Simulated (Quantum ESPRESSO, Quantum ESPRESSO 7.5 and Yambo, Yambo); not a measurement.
# Beyond one shot: PbSe (Clausthalite)

How far does self-consistency move the gap of PbSe (Clausthalite)?

Program: Quantum ESPRESSO 7.5 and Yambo 5.3.0. Level of theory: PBE and many-body steps on it, plane waves. Results are calculated unless marked as measured.

**1. Set-up**

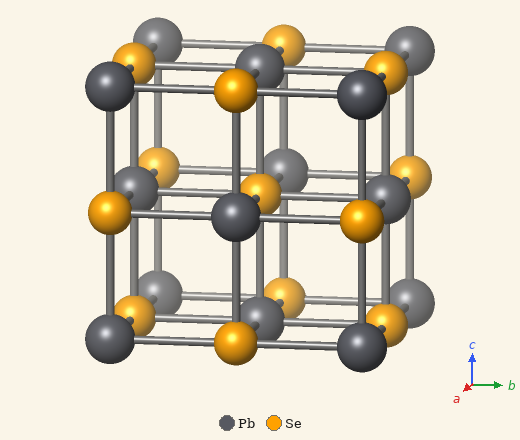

The cell as given, slightly off an axis (lead dark grey, selenium orange). This picture shows the conventional cell, with its axes. Some periodic images of atoms are drawn too.

The cell and positions come from the Crystallography Open Database and are kept as given unless a step says otherwise. Spin-orbit coupling is left out unless a step names it.

**2. Empty states on the mesh, 4×4×4 mesh, 107 bands**

This step: Quantum ESPRESSO 7.5; DFT, PBE, plane waves, norm-conserving pseudopotentials.

The sums over transitions need many empty states on a uniform mesh; this step solves for them.

Input file pw.in:

```
&control
  calculation = 'nscf'
  prefix = 'x'
  outdir = 'o'
  pseudo_dir = 'pseudo'
/
&system
  ibrav = 0
  nat = 2
  ntyp = 2
  ecutwfc = 104.0
  nbnd = 107
  force_symmorphic = .true.
/
&electrons
  conv_thr = 1e-9
  electron_maxstep = 80
  diago_full_acc = .true.
  diago_thr_init = 5e-6
/
ATOMIC_SPECIES
  Pb 207.2 Pb.upf
  Se 78.971 Se.upf
CELL_PARAMETERS angstrom
  -0.0000000000 3.0606500000 3.0606500000
  3.0606500000 -0.0000000000 3.0606500000
  3.0606500000 3.0606500000 -0.0000000000
ATOMIC_POSITIONS crystal
  Pb 0.0000000000 0.0000000000 0.0000000000
  Se 0.5000000000 0.5000000000 0.5000000000
K_POINTS automatic
  4 4 4 0 0 0
```

On the command line:

```sh
> OMP_NUM_THREADS=1 mpirun -n 4 pw.x -nk 4 -in pw.in > pw.out
```

Log:

```text
Program PWSCF v.7.5 starts

     This program is part of the open-source Quantum ESPRESSO suite
     for quantum simulation of materials; please cite
         "P. Giannozzi et al., J. Phys.:Condens. Matter 21 395502 (2009);
         "P. Giannozzi et al., J. Phys.:Condens. Matter 29 465901 (2017);
         "P. Giannozzi et al., J. Chem. Phys. 152 154105 (2020);
     in publications or presentations arising from this work. More details at

     Atomic positions and unit cell read from directory:
     o/x.save/

     Message from routine setup:
[...]
-196.7043-136.1826-136.1826-136.1826-128.8480 -70.5360 -70.5359 -70.5359
[...]
65.8415  66.1852  67.2631  67.2631  69.1512  69.1512  70.7849  71.0787
    71.0787  71.6820  72.8257  73.3405  73.9001  73.9001  73.9739  74.8332
    74.8332  76.8727  76.8727

          k = 0.3536 0.0000 0.0000 (  6971 PWs)   bands (ev):

     [... further k-points ...]

     highest occupied, lowest unoccupied level (ev):    10.8961   11.1937

     XML data file, pseudopotentials, collected wavefunctions

=------------------------------------------------------------------------------=
   JOB DONE.
=------------------------------------------------------------------------------=
```

Run time: 14 s. Hardware: 4 MPI ranks of Arm Neoverse V1, shared host; peak memory 0.49 GiB; 55 s of CPU time.

Numbers from this step:

- gap: 0.2975 eV
- k of the valence top: 0, 0, -0.5
- k of the conduction bottom: 0, 0, -0.5
- least direct gap: 0.2975 eV
- k points computed: 8
- lowest point of the top converged band, above the valence top: 65.0102 eV

On this mesh the gap is 0.298 eV.

The density comes from a self-consistent run that is not shown.

**3. Conversion and set-up**

This step: Yambo 5.3.0; conversion and set-up on PBE, plane waves, norm-conserving pseudopotentials.

The states are converted to the many-body program's format and the q mesh is built.

On the command line:

```sh
> (cd o/x.save; p2y > p2y.log; mv SAVE ../..); yambo > setup.log
```

Log:

```text
 Yambo, version 5.3.0

 [02] CORE Variables Setup
 =========================

  [02.01] Unit cells
  ==================

  Cell kind             :  FCC
  Atoms in the cell     :  Pb  Se
  number of Pb atoms    :  1
  number of Se atoms    :  1

  List of atomic masses
  Mass of Pb    :  207.2000
  Mass of Se    :  78.97100

  List of atomic coordinates    : [cc]
  Pb1       :  0.000000  0.000000  0.000000  order 1
  Se1       :  5.783790  5.783790  5.783790  order 2

  Alat factors          :  5.783790  5.783790  5.783790 [a.u.]
  Direct lattice volume :  386.9614 [a.u.]
[...]
==========================================

 IBZ Q-points                                      :   8
 BZ  Q-points                                      :   64

 K/Q-points units:
 rlu = crystal or reduced units; cc = cartesian coordinates; iku = interal k-units

 Q [1]          [rlu]:  0.000000  0.000000  0.000000
 Q [2]          [rlu]: -0.51579E-17 -0.51579E-17  0.25000
 Q [3]          [rlu]:  0.10316E-16  0.10316E-16 -0.50000
[...]
Q [7]          [rlu]: -0.18607E-16 -0.50000     -0.50000
 Q [8]          [rlu]:  0.250000 -0.500000 -0.250000

  [03.01] X indexes
  =================

   [03.01.01] Sigma indexes
   ========================

 [06] Game Over & Game summary
```

**4. G0W0**

G0W0 replaces the xc potential by the self-energy, built once from these orbitals. Only a window of levels is corrected, while the sums run over the empty bands that the input names.

This step: G0W0 on PBE, plane waves, norm-conserving pseudopotentials.

Input file gw1.in:

```
HF_and_locXC
gw0
dyson
ppa
em1d
rim_cut
RandQpts= 1000000
RandGvec= 1 RL
EXXRLvcs= 104 Ry
VXCRLvcs= 416 Ry
Chimod= "HARTREE"
% BndsRnXp
 1 | 107 |
%
NGsBlkXp= 11 Ry
% LongDrXp
 1 | 1 | 1 |
%
% GbndRnge
 1 | 107 |
%
DysSolver= "n"
ExtendOut
PPAPntXp= 27.21138 eV
% QPkrange
 1 | 8 | 20 | 27 |
%
```

On the command line:

```sh
> OMP_NUM_THREADS=1 mpirun -n 4 yambo -F gw1.in -J gw1 -C gw1 > gw1.log
```

Log:

```text
 Yambo, version 5.3.0

 [02] CORE Variables Setup
 =========================

  [... cell, symmetries and grids as in the set-up ...]

  [02.05] Energies & Occupations
  ==============================

  [X] === General ===
  [X] Electronic Temperature                        :  0.000000  0.000000 [eV K]
  [X] Bosonic    Temperature                        :  0.000000  0.000000 [eV K]
  [X] Finite Temperature mode                       : no
  [X] El. density                                   :  0.80221E+24 [cm-3]
  [X] Fermi Level                                   :  10.89615 [eV]

  [X] === Gaps and Widths ===
  [X] Conduction Band Min                           :  0.297510 [eV]
  [X] Valence Band Max                              :  0.000000 [eV]
  [X] Filled Bands                                  :  23
  [X] Empty Bands                                   :   24  107
  [X] Direct Gap                                    :  0.297510 [eV]
  [X] Direct Gap localized at k                     :  3
  [X] Indirect Gap                                  :  0.297510 [eV]
  [X] Indirect Gap between kpts                     :  3  3
  [X] Last valence band width                       :  3.231584 [eV]
  [X] 1st conduction band width                     :  4.417137 [eV]

 [03] Transferred momenta grid and indexing
 ==========================================

 IBZ Q-points                                      :   8
 BZ  Q-points                                      :   64

 K/Q-points units:
 rlu = crystal or reduced units; cc = cartesian coordinates; iku = interal k-units

 Q [1]          [rlu]:  0.000000  0.000000  0.000000
 Q [2]          [rlu]: -0.51579E-17 -0.51579E-17  0.25000
 Q [3]          [rlu]:  0.10316E-16  0.10316E-16 -0.50000
 Q [4]          [rlu]:  0.93036E-17  0.25000      0.25000
 Q [5]          [rlu]:  0.22598E-16  0.25000      0.50000
 Q [6]          [rlu]:  0.10316E-16  0.25000     -0.25000
 Q [7]          [rlu]: -0.18607E-16 -0.50000     -0.50000
 Q [8]          [rlu]:  0.250000 -0.500000 -0.250000

 [04] Coloumb potential Random Integration (RIM)
 ===============================================

  [04.01] RIM initialization
  ==========================

  * Diagonal components only detected *

  8 x (sBL volume)        :  0.080128 [a.u.]
  sBZ random points       :  1000000
  Points outside the sBZ  :   7987327
  RL volume               :  0.641021 [a.u.]
  Integrated volume       :  0.642038 [a.u.]

  [04.02] RIM integrals
  =====================

  Gamma point sphere radius             :  0.078201 [a.u.]
  Points outside the sphere             :   799513
  [Int_sBZ(q=0) 1/q^2]*(Vol_sBZ)^(-1/3) =:  7.764325
                                 should be <:  7.795600

  Summary of Coulomb integrals for non-metallic bands |Q|[au] RIM/Bare

  Q [1] 0.100000E-4 0.995988 * Q [2] 0.235200 1.066323
  Q [4] 0.271586 1.065367 * Q [6] 0.384081 1.027419
  Q [5] 0.450374 1.020609 * Q [3] 0.470401 1.018019
  Q [7] 0.543172 1.014680 * Q [8] 0.607285 1.011727

 [05] Dipoles
 ============

  [05.01] Setup: observables and procedures
  =========================================

 [06] Dynamic Dielectric Matrix (PPA)
 ====================================

 [WR./gw1//ndb.pp]---------------------------------------------------------------
  Brillouin Zone Q/K grids (IBZ/BZ)                :    8   64    8   64
  RL vectors                                       :   8099 [WF]
  Coulomb cutoff potential                         : none
  Electronic Temperature                           :  0.000000 [K]
  Bosonic    Temperature                           :  0.000000 [K]
  PPA    diel. fun.  energies                      : Perdew, Burke & Ernzerhof(X)+Perdew, Burke & Ernzerhof(C)
  wavefunctions                                    : Perdew, Burke & Ernzerhof(X)+Perdew, Burke & Ernzerhof(C)
  Global Gauge                                     : length
  X matrix size                                    :  283
  X band range                                     :    1  107
  X e/h energy range                               : -1.000000 -1.000000 [eV]
  X Time ordering                                  : R
  X Hxc Kernel                                     : HARTREE
  X Drude frequency                                :  0.000000  0.000000
  X poles                                          :  100.0000 [o/o]
  RL vectors in the sum                            :   8099
  [r,Vnl] included                                 : yes
  Field direction                                  :  0.577350E-5  0.577350E-5  0.577350E-5
  BZ energy Double Grid                            : no
  BZ energy DbGd points                            : 0
  BZ Q point size factor                           : -1.000000
  X Optical Averaged directions                    : none

 [07] Local Exchange-Correlation + Non-Local Fock
 ================================================

 [VXC] Plane waves :   55369
 [EXS] Plane waves :   6975

 QP @ state[ 1 ] K range:   1   8
 QP @ state[ 1 ] b range:  20  27

 [xc] Functional : Perdew, Burke & Ernzerhof(X)+Perdew, Burke & Ernzerhof(C)
 [xc] LIBXC used to calculate xc functional
  PP Number of Atomic Species                      :  2
  NLCC RL compoments                               :   55369
  PP Number of Atomic Species                      :  2
  NLCC RL compoments                               :   55369

 [xc] E_xc :  -41.15683 [Ha]
      E_xc :  -82.31366 [Ry]

  Local XC kind (lXC) : Perdew, Burke & Ernzerhof(X)+Perdew, Burke & Ernzerhof(C)
  Non-Local XC kind (nlXC) : Hartree-Fock

  Corrections @ K [1] :  [eV]
 <20|nlXC|20> = -18.24513 -0.80454E-19 <20|lXC|20> = -15.31358  0.18875E-15
 <21|nlXC|21> = -15.88484  0.44069E-17 <21|lXC|21> = -13.40212  0.23602E-15
 <22|nlXC|22> = -15.88489 -0.72744E-18 <22|lXC|22> = -13.40212 -0.18882E-15
 <23|nlXC|23> = -15.88488 -0.85795E-17 <23|lXC|23> = -13.40212  0.94412E-16
 <24|nlXC|24> = -7.263871  0.53560E-18 <24|lXC|24> = -12.07268  0.24894E-22
 <25|nlXC|25> = -7.263923 -0.36584E-17 <25|lXC|25> = -12.07267 -0.14161E-15
[...]
Corrections @ K [2] :  [eV]
[...]
Corrections @ K [3] :  [eV]
[...]
Corrections @ K [4] :  [eV]
[...]
Corrections @ K [5] :  [eV]
[...]
[... 2 further k-points ...]
  Corrections @ K [8] :  [eV]
[...]
<25|nlXC|25> = -7.379429  0.13381E-17 <25|lXC|25> = -11.99956 -0.64912E-16
 <26|nlXC|26> = -7.378890  0.55657E-18 <26|lXC|26> = -11.99956 -0.94408E-16
 <27|nlXC|27> = -5.635742  0.20920E-19 <27|lXC|27> = -10.83114 -0.58939E-17

  [07.01] Hartree-Fock occupations report
  =======================================

  [Hartree-Fock] === General ===
  [Hartree-Fock] Electronic Temperature             :  0.000000  0.000000 [eV K]
  [Hartree-Fock] Bosonic    Temperature             :  0.000000  0.000000 [eV K]
  [Hartree-Fock] Finite Temperature mode            : no
  [Hartree-Fock] El. density                        :  0.80221E+24 [cm-3]
  [Hartree-Fock] Fermi Level                        :  10.89615 [eV]

  [Hartree-Fock] === Gaps and Widths ===
  [Hartree-Fock] Conduction Band Min                :  3.394407 [eV]
  [Hartree-Fock] Valence Band Max                   : -0.963574 [eV]
  [Hartree-Fock] Filled Bands                       :  23
  [Hartree-Fock] Empty Bands                        :   24  107
  [Hartree-Fock] Direct Gap                         :  4.357982 [eV]
  [Hartree-Fock] Direct Gap localized at k          :  3
  [Hartree-Fock] Indirect Gap                       :  4.357982 [eV]
  [Hartree-Fock] Indirect Gap between kpts          :  3  3
  [Hartree-Fock] Last valence band width            :  5.278221 [eV]
  [Hartree-Fock] 1st conduction band width          :  6.129045 [eV]

 [08] Dyson equation: Newton solver
 ==================================

  [08.01] G0W0 (W PPA)
  ====================

  [  GW  ] Bands range     :    1  107
  [GW/PPA] G damping       :  0.100000 [eV]

  QP @ state[ 1 ] K range:   1   8
  QP @ state[ 1 ] b range:  20  27

   Sc/G bands                                       :    1  107
   Sc/G damping                                     :  0.100000 ev
   Sc bands terminator                              : no
   Sx RL components                                 :   6975

   QP @ state[ 1 ] K range                          :   1   8
   QP @ state[ 1 ] b range                          :  20  27
   GF energies kind                                 : Perdew, Burke & Ernzerhof(X)+Perdew, Burke & Ernzerhof(C)
   GF WF`s kind                                     : Perdew, Burke & Ernzerhof(X)+Perdew, Burke & Ernzerhof(C)
   Xs energies kind                                 : Perdew, Burke & Ernzerhof(X)+Perdew, Burke & Ernzerhof(C)
   Xs WF`s kind                                     : Perdew, Burke & Ernzerhof(X)+Perdew, Burke & Ernzerhof(C)

 [11] Game Over & Game summary
```

This step gave:

```yaml
g0w0_gap_on_the_mesh: 0.3212 eV
starting_gap_on_the_mesh: 0.2975 eV
k_of_the_valence_top: 0, 0, -0.5
k_of_the_conduction_bottom: 0, 0, -0.5
least_direct_g0w0_gap_on_the_computed_points: 0.3212 eV
z_at_the_valence_top: 0.7952
z_at_the_conduction_bottom: 0.8093
```

The gap on the mesh goes from 0.30 eV to 0.32 eV, a correction of +0.02 eV.

**5. evGW0, cycle 1**

This step: evGW0 on PBE, plane waves, norm-conserving pseudopotentials.

gw2.in, as its differences from gw1.in of step 4:

```diff
@@ -27 +27,2 @@
 %
+GfnQPdb= "E < ./gw1/ndb.QP"
```

On the command line:

```sh
> OMP_NUM_THREADS=1 mpirun -n 4 yambo -F gw2.in -J gw2,gw1_W -C gw2 > gw2.log
```

Log:

```text
 Yambo, version 5.3.0

 [02] CORE Variables Setup
 =========================

  [... cell, symmetries and grids as in the set-up ...]

  [02.05] Energies & Occupations
  ==============================

  [X] === General ===
  [X] Electronic Temperature                        :  0.000000  0.000000 [eV K]
  [X] Bosonic    Temperature                        :  0.000000  0.000000 [eV K]
  [X] Finite Temperature mode                       : no
  [X] El. density                                   :  0.80221E+24 [cm-3]
  [X] Fermi Level                                   :  10.89615 [eV]

  [X] === Gaps and Widths ===
  [X] Conduction Band Min                           :  0.297510 [eV]
  [X] Valence Band Max                              :  0.000000 [eV]
  [X] Filled Bands                                  :  23
  [X] Empty Bands                                   :   24  107
  [X] Direct Gap                                    :  0.297510 [eV]
  [X] Direct Gap localized at k                     :  3
  [X] Indirect Gap                                  :  0.297510 [eV]
  [X] Indirect Gap between kpts                     :  3  3
  [X] Last valence band width                       :  3.231584 [eV]
  [X] 1st conduction band width                     :  4.417137 [eV]

 [03] Transferred momenta grid and indexing
 ==========================================

 IBZ Q-points                                      :   8
 BZ  Q-points                                      :   64

 K/Q-points units:
 rlu = crystal or reduced units; cc = cartesian coordinates; iku = interal k-units

 Q [1]          [rlu]:  0.000000  0.000000  0.000000
 Q [2]          [rlu]: -0.51579E-17 -0.51579E-17  0.25000
 Q [3]          [rlu]:  0.10316E-16  0.10316E-16 -0.50000
[...]
[G+QP] Indirect Gap                               :  0.321168 [eV]
  [G+QP] Indirect Gap between kpts                  :  3  3
  [G+QP] Last valence band width                    :  3.591908 [eV]
  [G+QP] 1st conduction band width                  :  4.762602 [eV]

  [coarse-grid] Minimum Bare Gap        [ev]:  0.297510
  [coarse-grid] Minimum Gap Correction  [ev]:  0.023658

  Eqp @ K [1]
  -212.5837 -150.6645 -150.6645 -150.6645 -143.1605  -83.5020  -83.5020  -83.5020
  -48.52989 -48.52989 -48.52791 -48.52791 -48.52791 -17.41882 -17.41882 -17.41882
  -17.41484 -17.41484 -14.09805  -6.47185  -2.11169  -2.11170  -2.11170   5.08377
[...]
Eqp @ K [2]
[...]
Eqp @ K [3]
[...]
Eqp @ K [4]
[...]
Eqp @ K [5]
[...]
[... 2 further k-points ...]
  Eqp @ K [8]
[...]
13.93193  16.27414  16.88076  17.94108  18.56865  18.56865  20.36016  20.63205
   21.50293  21.79738  21.79738  23.40541  23.40541  23.75040  26.05525  26.05525

 [07] Dipoles
 ============

  [07.01] Setup: observables and procedures
  =========================================

 [08] Dynamic Dielectric Matrix (PPA)
 ====================================

   Sc/G bands                                       :    1  107
   Sc/G damping                                     :  0.100000 ev
   Sc bands terminator                              : no
   Sx RL components                                 :   6975

   QP @ state[ 1 ] K range                          :   1   8
   QP @ state[ 1 ] b range                          :  20  27
   GF energies kind                                 : Perdew, Burke & Ernzerhof(X)+Perdew, Burke & Ernzerhof(C)+ E < ./gw1/ndb.QP + @E Fit
   GF WF`s kind                                     : Perdew, Burke & Ernzerhof(X)+Perdew, Burke & Ernzerhof(C)
   Xs energies kind                                 : Perdew, Burke & Ernzerhof(X)+Perdew, Burke & Ernzerhof(C)
   Xs WF`s kind                                     : Perdew, Burke & Ernzerhof(X)+Perdew, Burke & Ernzerhof(C)

 [13] Game Over & Game summary
```

This step gave:

| Item | Value |
| --- | --- |
| quasiparticle gap on the mesh | 0.3360 eV |
| gap of the density functional on the mesh | 0.2975 eV |
| k of the valence top | 0, 0, -0.5 |
| k of the conduction bottom | 0, 0, -0.5 |
| least direct quasiparticle gap on the computed points | 0.3360 eV |
| Z at the valence top | 0.7976 |
| Z at the conduction bottom | 0.8116 |

Against G0W0 in Yambo (4×4×4 mesh, 107 bands, screening to 149.7 eV, Godby-Needs plasmon pole), the gap moves by +0.015 eV.

The program's own table gives 0.340 eV, which is too large where the input levels are shifted: this version takes Σc at the unshifted level E₀, yet steps from the shifted one. The value above is the Newton step from E₀, E₀ + Z(Σc + Σx − Vxc), rebuilt from the printed columns.

**6. evGW0, cycle 2**

The corrected levels of the last cycle go back in.

gw3.in, as its differences from gw2.in of step 5:

```diff
@@ -27,2 +27,2 @@
 %
-GfnQPdb= "E < ./gw1/ndb.QP"
+GfnQPdb= "E < ./gw2_fix/ndb.QP"
```

On the command line:

```sh
> OMP_NUM_THREADS=1 mpirun -n 4 yambo -F gw3.in -J gw3,gw1_W -C gw3 > gw3.log
```

Log:

```text
 Yambo, version 5.3.0

 [02] CORE Variables Setup
 =========================

  [... cell, symmetries and grids as in the set-up ...]

  [02.05] Energies & Occupations
  ==============================

  [X] === General ===
  [X] Electronic Temperature                        :  0.000000  0.000000 [eV K]
  [X] Bosonic    Temperature                        :  0.000000  0.000000 [eV K]
  [X] Finite Temperature mode                       : no
  [X] El. density                                   :  0.80221E+24 [cm-3]
[...]
Sx RL components                                 :   6975

   QP @ state[ 1 ] K range                          :   1   8
   QP @ state[ 1 ] b range                          :  20  27
   GF energies kind                                 : Perdew, Burke & Ernzerhof(X)+Perdew, Burke & Ernzerhof(C)+ E < ./gw1/ndb.QP + @E Fit+ E < ./gw2_fix/
   GF WF`s kind                                     : Perdew, Burke & Ernzerhof(X)+Perdew, Burke & Ernzerhof(C)
   Xs energies kind                                 : Perdew, Burke & Ernzerhof(X)+Perdew, Burke & Ernzerhof(C)
   Xs WF`s kind                                     : Perdew, Burke & Ernzerhof(X)+Perdew, Burke & Ernzerhof(C)

 [13] Game Over & Game summary
```

This step gave:

```
quasiparticle gap on the mesh                         : 0.3384 eV
gap of the density functional on the mesh             : 0.2975 eV
k of the valence top                                  : 0, 0, -0.5
k of the conduction bottom                            : 0, 0, -0.5
least direct quasiparticle gap on the computed points : 0.3384 eV
```

Against the cycle before, the gap moves by +0.002 eV.

The program's own table gives 0.346 eV, which is too large where the input levels are shifted: this version takes Σc at the unshifted level E₀, yet steps from the shifted one. The value above is the Newton step from E₀, E₀ + Z(Σc + Σx − Vxc), rebuilt from the printed columns.

(Continued in part 2 of 2.)

[Paths, hosts, dates, memory and timing lines, banners, echoed tables and standing remarks are left out of the program output.]

[Logs are printed without paths, hosts, clocks, repeated set-up lines and the standing remarks that a program may print on its own settings, such as how far it seeks lower states.]

[Runs of the session that timed out or met a known fault of the program may be left out.]

[Hosts, paths, dates, database ids (printed as entryN), source tags and the programs' standing remarks are cut or masked in the printed files.]
